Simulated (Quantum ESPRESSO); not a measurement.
# Collinear magnetic orders of RbCo2Se2 with Quantum ESPRESSO

A self-consistent run ends on one state, which hangs on the start. Several orders of RbCo2Se2 are started in Quantum ESPRESSO and their energies compared.

Method: LDA; plane waves with GBRV 1.5 LDA potentials, no spin-orbit coupling, in Quantum ESPRESSO 7.5.

## 1. Set-up

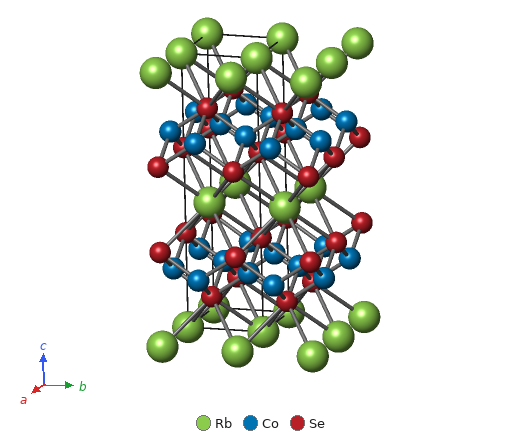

The starting structure, seen slightly off an axis (rubidium green, cobalt blue, selenium red). 2×2×1 cells are drawn. This picture shows the conventional cell, with its axes. Some periodic images of atoms are drawn too.

The cell comes from Materials Project 2023-11-01, a database of computed structures, and need not be the stable phase.

## 2. Start 1: ferro ++

The signs are those of the starting moments on the seeded atoms, the atoms that are given a moment.

pw.in reads:

```
&CONTROL
  calculation = 'scf'
  prefix = 'pwscf'
  outdir = './tmp'
  pseudo_dir = './pseudo'
  disk_io = 'nowf'
/
&SYSTEM
  ibrav = 0
  celldm(1) = 8
  nat = 5
  ntyp = 3
  ecutwfc = 40
  ecutrho = 280
  nbnd = 40
  occupations = 'smearing'
  smearing = 'fd'
  degauss = 0.00367493
  nspin = 2
  starting_magnetization(1) = 0
  starting_magnetization(2) = 0.1765
  starting_magnetization(3) = 0
/
&ELECTRONS
  conv_thr = 1d-08
  electron_maxstep = 150
  mixing_beta = 0.3
/
ATOMIC_SPECIES
Rb     85.4678 rb_lda_v1.uspp.F.UPF
Co     58.9332 co_lda_v1.2.uspp.F.UPF
Se     78.9710 se_lda_v1.uspp.F.UPF
CELL_PARAMETERS alat
  -0.4626793632745    0.4626793632745    1.6478676368394
   0.4626793632745   -0.4626793632745    1.6478676368394
   0.4626793632745    0.4626793632745   -1.6478676368394
ATOMIC_POSITIONS crystal
Rb      0.0000000000    0.0000000000    0.0000000000
Co      0.7500000000    0.2500000000    0.5000000000
Co      0.2500000000    0.7500000000    0.5000000000
Se      0.3440850000    0.3440850000    0.0000000000
Se      0.6559150000    0.6559150000    0.0000000000
K_POINTS automatic
8 8 8 0 0 0
```

Started as:

```sh
$ OMP_NUM_THREADS=1 mpirun -n 4 pw.x -nk 4 -in pw.in > pw.out
```

Output:

```text
Program PWSCF v.7.5 starts

     Message from routine setup:
     using ibrav=0 with symmetry is DISCOURAGED, use correct ibrav instead

     K-points division:     npool     =       4
     Subspace diagonalization in iterative solution of the eigenvalue problem:

     G-vector sticks info
     --------------------
     sticks:   dense  smooth     PW     G-vecs:    dense   smooth      PW
     Sum        3069    1757    623                57063    24705    5223

     Using Slab Decomposition

     bravais-lattice index     =            0
     lattice parameter (alat)  =       8.0000  a.u.
     unit-cell volume          =     722.4579 (a.u.)^3
     number of atoms/cell      =            5
     number of atomic types    =            3
     number of electrons       =        55.00
     number of Kohn-Sham states=           40
     kinetic-energy cutoff     =      40.0000  Ry
     charge density cutoff     =     280.0000  Ry
     scf convergence threshold =      1.0E-08
     mixing beta               =       0.3000
     number of iterations used =            8  plain     mixing
     Exchange-correlation= SLA  PZ   NOGX NOGC
                           (   1   1   0   0   0   0   0)

     celldm(1)=   8.000000  celldm(2)=   0.000000  celldm(3)=   0.000000
     celldm(4)=   0.000000  celldm(5)=   0.000000  celldm(6)=   0.000000

     crystal axes: (cart. coord. in units of alat)
               a(1) = (  -0.462679   0.462679   1.647868 )
               a(2) = (   0.462679  -0.462679   1.647868 )
               a(3) = (   0.462679   0.462679  -1.647868 )

     reciprocal axes: (cart. coord. in units 2 pi/alat)
               b(1) = (  0.000000  1.080662  0.303422 )
               b(2) = (  1.080662  0.000000  0.303422 )
               b(3) = (  1.080662  1.080662  0.000000 )

     PseudoPot. # 1 for Rb read from file:
     rb_lda_v1.uspp.F.UPF
     Pseudo is Ultrasoft + core correction, Zval =  9.0
     Generated by new atomic code, or converted to UPF format
     Using radial grid of  881 points,  6 beta functions with:
                l(1) =   0
                l(2) =   0
                l(3) =   1
                l(4) =   1
                l(5) =   2
                l(6) =   2
     Q(r) pseudized with  8 coefficients,  rinner =    1.900   1.900   1.900
                                                       1.900   1.900

     PseudoPot. # 2 for Co read from file:
     co_lda_v1.2.uspp.F.UPF
     Pseudo is Ultrasoft + core correction, Zval = 17.0
     Generated by new atomic code, or converted to UPF format
     Using radial grid of  863 points,  6 beta functions with:
                l(1) =   0
                l(2) =   0
                l(3) =   1
                l(4) =   1
                l(5) =   2
                l(6) =   2
     Q(r) pseudized with  8 coefficients,  rinner =    1.200   1.200   1.200
                                                       1.200   1.200

     PseudoPot. # 3 for Se read from file:
     se_lda_v1.uspp.F.UPF
     Pseudo is Ultrasoft + core correction, Zval =  6.0
     Generated by new atomic code, or converted to UPF format
     Using radial grid of  877 points,  6 beta functions with:
                l(1) =   0
                l(2) =   0
                l(3) =   1
                l(4) =   1
                l(5) =   2
                l(6) =   2
     Q(r) pseudized with  8 coefficients,  rinner =    1.300   1.300   1.300
                                                       1.300   1.300

     atomic species   valence    mass     pseudopotential
     Rb                9.00    85.46780     Rb( 1.00)
     Co               17.00    58.93320     Co( 1.00)
     Se                6.00    78.97100     Se( 1.00)

     Starting magnetic structure
     atomic species   magnetization
     Rb              0.000
     Co              0.176
     Se              0.000

     16 Sym. Ops., with inversion, found

   Cartesian axes

     site n.     atom                  positions (alat units)
         1        Rb     tau(   1) = (   0.0000000   0.0000000   0.0000000  )
         2        Co     tau(   2) = (  -0.0000000   0.4626794   0.8239338  )
         3        Co     tau(   3) = (   0.4626794  -0.0000000   0.8239338  )
         4        Se     tau(   4) = (  -0.0000000  -0.0000000   1.1340131  )
         5        Se     tau(   5) = (   0.0000000   0.0000000   2.1617222  )

     number of k points=    59  Fermi-Dirac smearing, width (Ry)=  0.0037
                       cart. coord. in units 2pi/alat
        k(    1) = (   0.0000000   0.0000000   0.0000000), wk =   0.0019531
        k(    2) = (   0.1350827   0.1350827   0.0000000), wk =   0.0078125
        k(    3) = (   0.2701655   0.2701655   0.0000000), wk =   0.0078125
        k(    4) = (   0.4052482   0.4052482   0.0000000), wk =   0.0078125
        k(    5) = (  -0.5403310  -0.5403310   0.0000000), wk =   0.0039062
        [... 54 further k-points ...]

     Dense  grid:    57063 G-vectors     FFT dimensions: (  75,  75,  75)

     Smooth grid:    24705 G-vectors     FFT dimensions: (  60,  60,  60)

     Check: negative core charge=   -0.000014
     Generating pointlists ...
     new r_m :   0.3432 (alat units)  2.7455 (a.u.) for type    1
     new r_m :   0.2298 (alat units)  1.8380 (a.u.) for type    2
     new r_m :   0.2298 (alat units)  1.8380 (a.u.) for type    3

     Initial potential from superposition of free atoms

     starting charge      52.4955, renormalised to      55.0000

     negative rho (up, down):  3.366E-02 3.366E-02
     Starting wfcs are   44 randomized atomic wfcs

     Self-consistent Calculation

     iteration #  1     ecut=    40.00 Ry     beta= 0.30
     Davidson diagonalization with overlap
     ethr =  1.00E-02,  avg # of iterations =  3.8

     negative rho (up, down):  3.275E-02 3.278E-02

     total energy              =    -723.90564605 Ry
     estimated scf accuracy    <      33.08362657 Ry

     total magnetization       =     2.55 Bohr mag/cell
     absolute magnetization    =     3.14 Bohr mag/cell

     iteration #  2     ecut=    40.00 Ry     beta= 0.30
     Davidson diagonalization with overlap
     ethr =  1.00E-02,  avg # of iterations =  3.1

     negative rho (up, down):  3.164E-02 3.171E-02

     total energy              =    -734.53650634 Ry
     estimated scf accuracy    <      42.70925244 Ry

     total magnetization       =     0.18 Bohr mag/cell
     absolute magnetization    =     0.39 Bohr mag/cell

     iteration #  3     ecut=    40.00 Ry     beta= 0.30
     Davidson diagonalization with overlap
     ethr =  1.00E-02,  avg # of iterations =  2.0

     negative rho (up, down):  3.225E-02 3.227E-02

     total energy              =    -735.53762381 Ry
     estimated scf accuracy    <       5.80102831 Ry

     total magnetization       =     1.07 Bohr mag/cell
     absolute magnetization    =     1.17 Bohr mag/cell

     [... further iterations left out ...]

     iteration # 13     ecut=    40.00 Ry     beta= 0.30
     Davidson diagonalization with overlap
     ethr =  2.37E-07,  avg # of iterations =  1.9

     negative rho (up, down):  3.221E-02 3.220E-02

     total energy              =    -736.49980540 Ry
     estimated scf accuracy    <       0.00001590 Ry

     total magnetization       =     2.20 Bohr mag/cell
     absolute magnetization    =     2.25 Bohr mag/cell

     iteration # 14     ecut=    40.00 Ry     beta= 0.30
     Davidson diagonalization with overlap
     ethr =  2.89E-08,  avg # of iterations =  4.7

     negative rho (up, down):  3.221E-02 3.220E-02

     total energy              =    -736.49981206 Ry
     estimated scf accuracy    <       0.00000291 Ry

     total magnetization       =     2.19 Bohr mag/cell
     absolute magnetization    =     2.24 Bohr mag/cell

     iteration # 15     ecut=    40.00 Ry     beta= 0.30
     Davidson diagonalization with overlap
     ethr =  5.30E-09,  avg # of iterations =  2.1

     negative rho (up, down):  3.221E-02 3.220E-02

     total energy              =    -736.49981434 Ry
     estimated scf accuracy    <       0.00000027 Ry

     total magnetization       =     2.20 Bohr mag/cell
     absolute magnetization    =     2.25 Bohr mag/cell

     iteration # 16     ecut=    40.00 Ry     beta= 0.30
     Davidson diagonalization with overlap
     ethr =  4.89E-10,  avg # of iterations =  2.2

     negative rho (up, down):  3.222E-02 3.220E-02

     Magnetic moment per site  (integrated on atomic sphere of radius R)
     atom   1 (R=0.343)  charge=  7.8762  magn=  0.0200
     atom   2 (R=0.230)  charge= 15.3308  magn=  0.9723
     atom   3 (R=0.230)  charge= 15.3308  magn=  0.9723
     atom   4 (R=0.230)  charge=  3.3649  magn=  0.0406
     atom   5 (R=0.230)  charge=  3.3649  magn=  0.0406

     End of self-consistent calculation

     Number of k-points >= 100: set verbosity='high' to print the bands.

     the Fermi energy is     8.9111 ev

!    total energy              =    -736.49981438 Ry
     estimated scf accuracy    <          4.9E-09 Ry
     smearing contrib. (-TS)   =      -0.00239915 Ry
     internal energy E=F+TS    =    -736.49741523 Ry

     The total energy is F=E-TS. E is the sum of the following terms:
     one-electron contribution =    -681.23957577 Ry
     hartree contribution      =     361.61189993 Ry
     xc contribution           =    -136.28663511 Ry
     ewald contribution        =    -280.58310428 Ry

     total magnetization       =     2.20 Bohr mag/cell
     absolute magnetization    =     2.25 Bohr mag/cell

     convergence has been achieved in  16 iterations

=------------------------------------------------------------------------------=
   JOB DONE.
=------------------------------------------------------------------------------=
```

Elapsed: 2.1 min, on 4 MPI ranks of AMD EPYC 9R14 (Zen 4), shared host; peak memory 0.87 GiB; 8.2 min of CPU time.

Spin moment in the atom's sphere by atom:

| atom | spin moment in the atom's sphere (μB) |
| --- | --- |
| Rb1 | 0.020 |
| Co2 | 0.972 |
| Co3 | 0.972 |
| Se4 | 0.041 |
| Se5 | 0.041 |

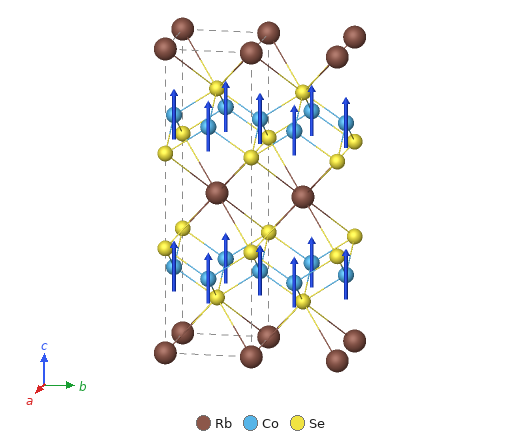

Spin moment in the atom's sphere as arrows, the longest 0.972 μB. Up and down stand for the sign. Arrows give size and sign along the axis of quantisation, drawn up and down the page. 1×2×1 conventional cells are drawn. Some periodic images of atoms are drawn too.

Read from the output:

```
smearing term TS       : 0.03264 eV
magnetization          : 2.203 μB
absolute magnetization : 2.253 μB
final state            : ferromagnetic
```

(Part 1 of 3 ends here.)

[Logs and program files are shortened in this print: banners, set-up blocks, solver, clock and traceback lines can be left out without a mark of their own.]

[Logs are printed without paths, hosts, clocks, repeated set-up lines and the standing remarks that a program may print on its own settings, such as how far it seeks lower states.]

[Hosts, paths, dates, database ids (printed as entryN), source tags and the programs' standing remarks are cut or masked in the printed files.]

[Where a cell is said to come from a database of computed structures, the database is the Materials Project.]
